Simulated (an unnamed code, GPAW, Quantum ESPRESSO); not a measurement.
# Bands by layer and vacuum level of monolayer T-MnS2, part 6 of 8

Aim: the bands that angle-resolved photoemission would see on monolayer T-MnS2, and the vacuum level.

unnamed code, Quantum ESPRESSO 7.5 and GPAW 26.7.0; DFT, LDA, plane-wave PAW, default files, scalar-relativistic (the session's first sound run).

So far. Step 2 (The crystal that the slab is cut from): This run is spin-polarised, with a net moment of 2.92 μB a cell. At the Fermi level the DOS is 1.03 states/eV a cell, and on the broadened curves S 3p holds 52 % of the total there. Step 4 (Bands by layer): The largest force component on a free atom is 0.067 eV/Å. The relaxation held a dispersion term that this run leaves out, so the two needn't agree; the term doesn't enter the levels.

## 8. Quantum ESPRESSO: bands

Level of this step: DFT, LDA, plane waves, ultrasoft GBRV pseudopotentials, scalar-relativistic (Quantum ESPRESSO).

The bands are solved at chosen points on the fixed potential, and their plane-wave coefficients give each state's share by layer.

Input file bands.in:

```
&control
  calculation = 'bands'
  prefix = 'pes'
  outdir = './tmp'
  pseudo_dir = './pp'
  verbosity = 'high'
/
&system
  ibrav = 0
  nat = 3
  ntyp = 2
  ecutwfc = 40.0
  ecutrho = 200.0
  occupations = 'smearing'
  nbnd = 23
  smearing = 'fd'
  degauss = 0.00367
  nspin = 2
  starting_magnetization(2) = 0.267
/
&electrons
  conv_thr = 3e-09
  mixing_beta = 0.3
  electron_maxstep = 120
  mixing_mode = 'local-TF'
  diago_full_acc = .true.
/
ATOMIC_SPECIES
S 32.0600 s_lda_v1.4.uspp.F.UPF
Mn 54.9380 mn_lda_v1.5.uspp.F.UPF
CELL_PARAMETERS angstrom
 3.362158191 -0.000000000 0.000000000
 -1.681079095 2.911714405 0.000000000
 0.000000000 0.000000000 17.614127908
ATOMIC_POSITIONS crystal
S -0.000000000 -0.000000000 0.570655611
Mn 0.666666667 0.333333333 0.500000000
S 0.333333333 0.666666667 0.429344389
K_POINTS crystal
48
 0.33333333 0.33333333 0.00000000 1
 0.31666667 0.31666667 0.00000000 1
 0.30000000 0.30000000 0.00000000 1
 0.28333333 0.28333333 0.00000000 1
 0.26666667 0.26666667 0.00000000 1
 0.25000000 0.25000000 0.00000000 1
 ! [... 40 more points ...]
 0.36666667 0.26666667 0.00000000 1
 0.35000000 0.30000000 0.00000000 1
```

Started as:

```bash
$ OMP_NUM_THREADS=1 mpirun -n 8 pw.x -nk 8 -in bands.in > bands.out
```

Output:

```text
[banner, memory and clock lines left out]
Program PWSCF v.7.5 starts

          URL

     Atomic positions and unit cell read from directory:
     ./tmp/pes.save/

     Message from routine setup:
     using ibrav=0 with symmetry is DISCOURAGED, use correct ibrav instead

     G-vector sticks info

     bravais-lattice index     =            0
     lattice parameter (alat)  =       6.3536  a.u.
     unit-cell volume          =    1163.6561 (a.u.)^3
     number of atoms/cell      =            3
     number of atomic types    =            2
     number of electrons       =        27.00
     number of Kohn-Sham states=           23
     kinetic-energy cutoff     =      40.0000  Ry
     charge density cutoff     =     200.0000  Ry
     Exchange-correlation=  SLA  PZ   NOGX NOGC
                           (   1   1   0   0   0   0   0)

     celldm(1)=   6.353558  celldm(2)=   0.000000  celldm(3)=   0.000000
     celldm(4)=   0.000000  celldm(5)=   0.000000  celldm(6)=   0.000000

     crystal axes: (cart. coord. in units of alat)
               a(1) = (   1.000000  -0.000000   0.000000 )
               a(2) = (  -0.500000   0.866025   0.000000 )
               a(3) = (   0.000000   0.000000   5.238935 )

     reciprocal axes: (cart. coord. in units 2 pi/alat)
               b(1) = (  1.000000  0.577350 -0.000000 )
               b(2) = (  0.000000  1.154701 -0.000000 )
               b(3) = ( -0.000000 -0.000000  0.190878 )

     PseudoPot. # 1 for S  read from file:
     ./pp/s_lda_v1.4.uspp.F.UPF
     Pseudo is Ultrasoft + core correction, Zval =  6.0
     Generated by new atomic code, or converted to UPF format
     Using radial grid of  907 points,  6 beta functions with:
                l(1) =   0
                l(2) =   0
                l(3) =   1
                l(4) =   1
                l(5) =   2
                l(6) =   2
     Q(r) pseudized with  8 coefficients,  rinner =    1.300   1.300   1.300
                                                       1.300   1.300

     PseudoPot. # 2 for Mn read from file:
     ./pp/mn_lda_v1.5.uspp.F.UPF
     Pseudo is Ultrasoft + core correction, Zval = 15.0
     Generated by new atomic code, or converted to UPF format
     Using radial grid of  859 points,  6 beta functions with:
                l(1) =   0
                l(2) =   0
                l(3) =   1
                l(4) =   1
                l(5) =   2
                l(6) =   2
     Q(r) pseudized with  8 coefficients,  rinner =    0.950   0.950   0.950
                                                       0.950   0.950

     atomic species   valence    mass     pseudopotential
     S                 6.00    32.06000     S ( 1.00)
     Mn               15.00    54.93800     Mn( 1.00)

     Starting magnetic structure
     atomic species   magnetization
     S               0.000
     Mn              0.267

     12 Sym. Ops., with inversion, found ( 6 have fractional translation)

                                    s                        frac. trans.

      isym =  1     identity

 cryst.   s( 1) = (     1          0          0      )
                  (     0          1          0      )
                  (     0          0          1      )

 cart.    s( 1) = (  1.0000000 -0.0000000  0.0000000 )
                  (  0.0000000  1.0000000  0.0000000 )
                  (  0.0000000  0.0000000  1.0000000 )

      isym =  2     180 deg rotation - cart. axis [1,0,0]

 cryst.   s( 2) = (     1          0          0      )    f =( -0.3333333 )
                  (    -1         -1          0      )       (  0.3333333 )
                  (     0          0         -1      )       (  0.0000000 )

 cart.    s( 2) = (  1.0000000 -0.0000000  0.0000000 )    f =( -0.5000000 )
                  (  0.0000000 -1.0000000  0.0000000 )       (  0.2886751 )
                  (  0.0000000  0.0000000 -1.0000000 )       (  0.0000000 )

      isym =  3     120 deg rotation - cryst. axis [0,0,1]

 cryst.   s( 3) = (     0          1          0      )
                  (    -1         -1          0      )
                  (     0          0          1      )

 cart.    s( 3) = ( -0.5000000 -0.8660254  0.0000000 )
                  (  0.8660254 -0.5000000  0.0000000 )
                  (  0.0000000  0.0000000  1.0000000 )

      isym =  4     120 deg rotation - cryst. axis [0,0,-1]

 cryst.   s( 4) = (    -1         -1          0      )
                  (     1          0          0      )
                  (     0          0          1      )

 cart.    s( 4) = ( -0.5000000  0.8660254  0.0000000 )
                  ( -0.8660254 -0.5000000  0.0000000 )
                  (  0.0000000  0.0000000  1.0000000 )

      isym =  5     180 deg rotation - cryst. axis [0,1,0]

 cryst.   s( 5) = (    -1         -1          0      )    f =( -0.3333333 )
                  (     0          1          0      )       (  0.3333333 )
                  (     0          0         -1      )       (  0.0000000 )

 cart.    s( 5) = ( -0.5000000 -0.8660254  0.0000000 )    f =( -0.5000000 )
                  ( -0.8660254  0.5000000  0.0000000 )       (  0.2886751 )
                  (  0.0000000  0.0000000 -1.0000000 )       (  0.0000000 )

      isym =  6     180 deg rotation - cryst. axis [1,1,0]

 cryst.   s( 6) = (     0          1          0      )    f =( -0.3333333 )
                  (     1          0          0      )       (  0.3333333 )
                  (     0          0         -1      )       (  0.0000000 )

 cart.    s( 6) = ( -0.5000000  0.8660254  0.0000000 )    f =( -0.5000000 )
                  (  0.8660254  0.5000000  0.0000000 )       (  0.2886751 )
                  (  0.0000000  0.0000000 -1.0000000 )       (  0.0000000 )

      isym =  7     inversion

 cryst.   s( 7) = (    -1          0          0      )    f =( -0.3333333 )
                  (     0         -1          0      )       (  0.3333333 )
                  (     0          0         -1      )       (  0.0000000 )

 cart.    s( 7) = ( -1.0000000  0.0000000  0.0000000 )    f =( -0.5000000 )
                  (  0.0000000 -1.0000000  0.0000000 )       (  0.2886751 )
                  (  0.0000000  0.0000000 -1.0000000 )       (  0.0000000 )

      isym =  8     inv. 180 deg rotation - cart. axis [1,0,0]

 cryst.   s( 8) = (    -1          0          0      )
                  (     1          1          0      )
                  (     0          0          1      )

 cart.    s( 8) = ( -1.0000000  0.0000000  0.0000000 )
                  (  0.0000000  1.0000000  0.0000000 )
                  (  0.0000000  0.0000000  1.0000000 )

      isym =  9     inv. 120 deg rotation - cryst. axis [0,0,1]

 cryst.   s( 9) = (     0         -1          0      )    f =( -0.3333333 )
[...]
k(   44) = (   0.4166667   0.1666667   0.0000000), wk =   0.0208333
        k(   45) = (   0.4000000   0.2000000   0.0000000), wk =   0.0208333
        k(   46) = (   0.3833333   0.2333333   0.0000000), wk =   0.0208333
        k(   47) = (   0.3666667   0.2666667   0.0000000), wk =   0.0208333
        k(   48) = (   0.3500000   0.3000000   0.0000000), wk =   0.0208333

     Dense  grid:    55667 G-vectors     FFT dimensions: (  30,  30, 150)

     Smooth grid:    39729 G-vectors     FFT dimensions: (  27,  27, 135)

     Check: negative core charge=   -0.000013
     Generating pointlists ...
     new r_m :   0.2829 (alat units)  1.7974 (a.u.) for type    1
     new r_m :   0.2829 (alat units)  1.7974 (a.u.) for type    2

     The potential is recalculated from file :
     ./tmp/pes.save/charge-density

     negative rho (up, down):  2.053E-03 8.368E-04
     Starting wfcs are   21 randomized atomic wfcs +    2 random wfcs

     Band Structure Calculation
     Davidson diagonalization with overlap

     Computing kpt #:     1  of    12 on this pool

     Computing kpt #:     2  of    12 on this pool
     c_bands:  1 eigenvalues not converged

     Computing kpt #:     3  of    12 on this pool

     Computing kpt #:     4  of    12 on this pool

     Computing kpt #:     5  of    12 on this pool

     Computing kpt #:     6  of    12 on this pool

     Computing kpt #:     7  of    12 on this pool
     c_bands:  1 eigenvalues not converged

     Computing kpt #:     8  of    12 on this pool

     Computing kpt #:     9  of    12 on this pool

     Computing kpt #:    10  of    12 on this pool

     Computing kpt #:    11  of    12 on this pool

     Computing kpt #:    12  of    12 on this pool

     ethr =  1.11E-11,  avg # of iterations = 81.7

     End of band structure calculation

 ------ SPIN UP ------------

          k = 0.3333 0.5774 0.0000 (  4944 PWs)   bands (ev):

   -82.2590 -51.3639 -51.3639 -51.3405 -13.8439 -13.8439  -6.8640  -6.8640
    -6.8187  -4.8630  -4.8630  -4.6969  -3.9443  -2.9280  -2.9280  -0.5434
    -0.5434   5.3458   6.6449   6.6449   7.6808   8.3137   8.3652

          k = 0.3167 0.5485 0.0000 (  4954 PWs)   bands (ev):

   -82.2590 -51.3650 -51.3626 -51.3405 -13.8841 -13.8170  -6.9797  -6.8875
    -6.6480  -4.9367  -4.8815  -4.6122  -3.9289  -2.9932  -2.8662  -0.6373
    -0.4353   5.3492   6.4294   6.8045   7.7492   8.1079   8.3658

          k = 0.3000 0.5196 0.0000 (  4936 PWs)   bands (ev):

   -82.2590 -51.3659 -51.3612 -51.3406 -13.9491 -13.7944  -7.0636  -6.9041
    -6.4544  -5.0474  -4.9322  -4.4697  -3.8807  -3.0737  -2.7929  -0.7186
    -0.3185   5.3653   6.1478   6.9906   7.8228   7.8834   8.1053

          k = 0.2833 0.4907 0.0000 (  4948 PWs)   bands (ev):

   -82.2591 -51.3665 -51.3599 -51.3406 -14.0394 -13.7773  -7.0914  -6.9148
    -6.2656  -5.1430  -5.0142  -4.3125  -3.8027  -3.1630  -2.7088  -0.7827
    -0.2077   5.3960   5.8705   7.1901   7.6751   7.7174   7.7572

          k = 0.2667 0.4619 0.0000 (  4964 PWs)   bands (ev):

   -82.2591 -51.3668 -51.3585 -51.3408 -14.1541 -13.7668  -7.0633  -6.9208
    -6.0888  -5.2125  -5.1220  -4.1444  -3.7050  -3.2497  -2.6164  -0.8266
    -0.1166   5.4349   5.6252   7.2442   7.4303   7.5315   7.6072

          k = 0.2500 0.4330 0.0000 (  4964 PWs)   bands (ev):

   -82.2592 -51.3666 -51.3572 -51.3409 -14.2900 -13.7634  -6.9831  -6.9223
    -5.9309  -5.2510  -5.2491  -3.9652  -3.6127  -3.3075  -2.5194  -0.8480
    -0.0561   5.4225   5.4684   6.8655   7.3911   7.4490   7.5480

          k = 0.2333 0.4041 0.0000 (  4952 PWs)   bands (ev):

   -82.2593 -51.3661 -51.3559 -51.3411 -14.4430 -13.7676  -6.9184  -6.8572
    -5.7981  -5.3889  -5.2573  -3.7746  -3.5817  -3.2782  -2.4223  -0.8451
    -0.0338   5.2631   5.4746   6.5045   7.2270   7.3072   7.4022

          k = 0.2167 0.3753 0.0000 (  4966 PWs)   bands (ev):

   -82.2594 -51.3652 -51.3546 -51.3414 -14.6080 -13.7792  -6.9077  -6.6956
    -5.6974  -5.5312  -5.2329  -3.6123  -3.5718  -3.1616  -2.3303  -0.8160
    -0.0520   5.1389   5.4222   6.2014   6.9443   7.0623   7.2338

          k = 0.2000 0.3464 0.0000 (  4978 PWs)   bands (ev):

[...]
-0.1070   5.0341   5.2833   5.9757   6.6638   6.7987   7.1698

          k = 0.1833 0.3175 0.0000 (  4987 PWs)   bands (ev):

[...]
-0.1889   4.9299   5.0700   5.8054   6.4334   6.5897   7.0890

          k = 0.1667 0.2887 0.0000 (  4985 PWs)   bands (ev):

[...]
-0.2831   4.8123   4.8257   5.6373   6.2796   6.4355   6.8845

          k = 0.1500 0.2598 0.0000 (  4987 PWs)   bands (ev):

[...]
-0.3709   4.5814   4.6771   5.4484   6.2070   6.3215   6.6045

          k = 0.1333 0.2309 0.0000 (  4997 PWs)   bands (ev):

[...]
-0.2542   4.3513   4.5299   5.2492   6.1929   6.1994   6.3503

          k = 0.1167 0.2021 0.0000 (  5015 PWs)   bands (ev):

[...]
-0.0875   4.1415   4.3799   5.0547   5.9407   6.2299   6.2404

          k = 0.1000 0.1732 0.0000 (  5003 PWs)   bands (ev):

[...]
0.0751   3.9546   4.2357   4.8735   5.6452   6.1547   6.3195

          k = 0.0833 0.1443 0.0000 (  4981 PWs)   bands (ev):

[...]
0.2227   3.7922   4.1035   4.7102   5.3461   6.0828   6.4280

[...]
------ SPIN DOWN ----------

[...]
k = 0.4667 0.3464 0.0000 (  4956 PWs)   bands (ev):

[...]
1.4499   4.5419   5.1795   6.3564   6.6201   7.6724   7.8671

          k = 0.4500 0.3753 0.0000 (  4952 PWs)   bands (ev):

[...]
1.4076   4.7334   5.4510   6.5285   6.6989   7.4857   7.9469

          k = 0.4333 0.4041 0.0000 (  4936 PWs)   bands (ev):

[...]
1.3474   4.9709   5.7402   6.7898   6.8033   7.2968   8.0615

          k = 0.4167 0.4330 0.0000 (  4940 PWs)   bands (ev):

[...]
1.2700   5.2231   6.0117   6.8614   7.1327   7.2261   8.2154

          k = 0.4000 0.4619 0.0000 (  4938 PWs)   bands (ev):

   -79.1965 -48.4144 -48.4012 -48.3817 -13.8775 -13.7447  -7.0865  -6.2418
    -5.4292  -4.6553  -3.9914  -3.7594  -1.3376  -0.8447  -0.6895   0.7119
     1.1771   5.4533   6.2614   6.7837   7.3988   7.5128   8.4113

          k = 0.3833 0.4907 0.0000 (  4932 PWs)   bands (ev):

   -79.1965 -48.4132 -48.4032 -48.3817 -13.8440 -13.7259  -6.9425  -6.2620
    -5.7221  -4.6202  -3.9757  -3.8429  -1.3335  -0.7865  -0.6568   0.6496
     1.0726   5.6280   6.4974   6.7041   7.7005   7.8615   8.5305

          k = 0.3667 0.5196 0.0000 (  4938 PWs)   bands (ev):

   -79.1964 -48.4118 -48.4051 -48.3816 -13.8091 -13.7162  -6.7824  -6.2865
    -5.9904  -4.5797  -3.9628  -3.9215  -1.3415  -0.7318  -0.6356   0.6378
     0.9621   5.7292   6.6928   6.7176   8.0515   8.0559   8.3202

          k = 0.3500 0.5485 0.0000 (  4944 PWs)   bands (ev):

   -79.1964 -48.4103 -48.4070 -48.3815 -13.7744 -13.7199  -6.6120  -6.3141
    -6.2183  -4.5452  -3.9741  -3.9609  -1.3522  -0.6859  -0.6322   0.6746
     0.8527   5.7673   6.7573   6.8853   7.8388   8.3841   8.4271

     XML data file, pseudopotentials, collected wavefunctions

```

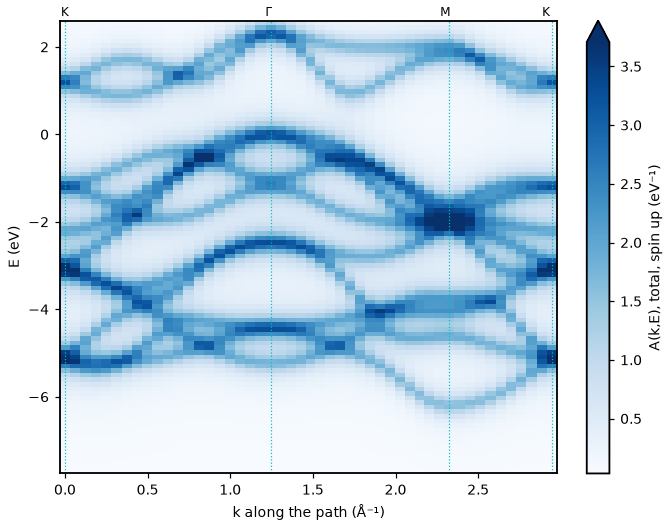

A(k,E), total, spin up over k along the path and E. Zero: Fermi level.

Peaks of A(k,E) at the labelled points: for each region the eleven nearest the zero at most, each over 6 % of that point's highest, and the highest may be left out; weight and spread sum the levels within three half widths or 0.3 eV, so near peaks share levels. Peaks of the spectral function, the first 40 of 78 rows:

```tsv
point	weight on	E (eV)	A (1/eV)	weight near the peak	rms spread of levels (eV)
K	total	-5.1	5.638	6	0.234
K	total	-4.66	5.229	6	0.234
K	total	-3.06	5.161	4	0.137
K	total	-2.22	5.387	4	0.245
K	total	-1.18	3.538	2	0
K	total	0.4	2.158	1	0
K	total	1.14	6.174	4	0.054
K	total	2.5	3.365	2	0
K	top	-5.08	1.486	1.628	0.232
K	top	-4.66	1.459	1.628	0.232
K	top	-2.96	1.526	1.237	0.137
K	top	-2.24	1.162	0.997	0.271
K	top	-1.18	0.599	0.327	0
K	top	0.42	0.214	0.068	0
K	top	1.18	1.144	0.731	0.047
K	top	2.5	0.744	0.446	0
K	middle	-5.1	1.447	1.457	0.238
K	middle	-4.64	1.223	1.457	0.238
K	middle	-3.12	1.654	1.005	0.084
K	middle	-2.22	2.275	1.384	0.116
K	middle	-1.18	1.888	1.096	0
K	middle	0.4	1.304	0.642	0
K	middle	1.12	3.13	1.999	0.05
K	middle	2.5	1.398	0.823	0
Γ	total	-5.22	2.048	2	0.277
Γ	total	-4.44	4.093	3	0.118
Γ	total	-3.28	3.593	2	0
Γ	total	-2.48	3.594	2	0
Γ	total	-1.02	4.333	3	0.115
Γ	total	0	9.226	6	0.054
Γ	total	0.94	2.173	1	0
Γ	total	2.3	3.417	2	0
Γ	top	-5.22	0.512	0.552	0.277
Γ	top	-4.64	0.708	0.816	0.331
Γ	top	-3.28	0.632	0.361	0
Γ	top	-2.48	0.248	0.1	0
Γ	top	-1	1.175	0.81	0.11
Γ	top	0.02	2.421	1.556	0.047
Γ	top	0.94	0.495	0.21	0
Γ	top	2.3	1.178	0.7	0
```

Levels are drawn here with a half width of 0.2 eV, so heights of A(k,E) don't compare between steps with other widths.

(Part 6 of 8 ends here.)

[Logs are printed without paths, hosts, clocks, repeated set-up lines and the standing remarks that a program may print on its own settings, such as how far it seeks lower states.]

[Hosts, paths, dates, database ids (printed as entryN), source tags and the programs' standing remarks are cut or masked in the printed files.]

[Maps of the electrostatic potential energy from the unnamed code leave out the sawtooth potential of an applied field or a dipole correction, so their vacuum need not be flat; work functions include it.]
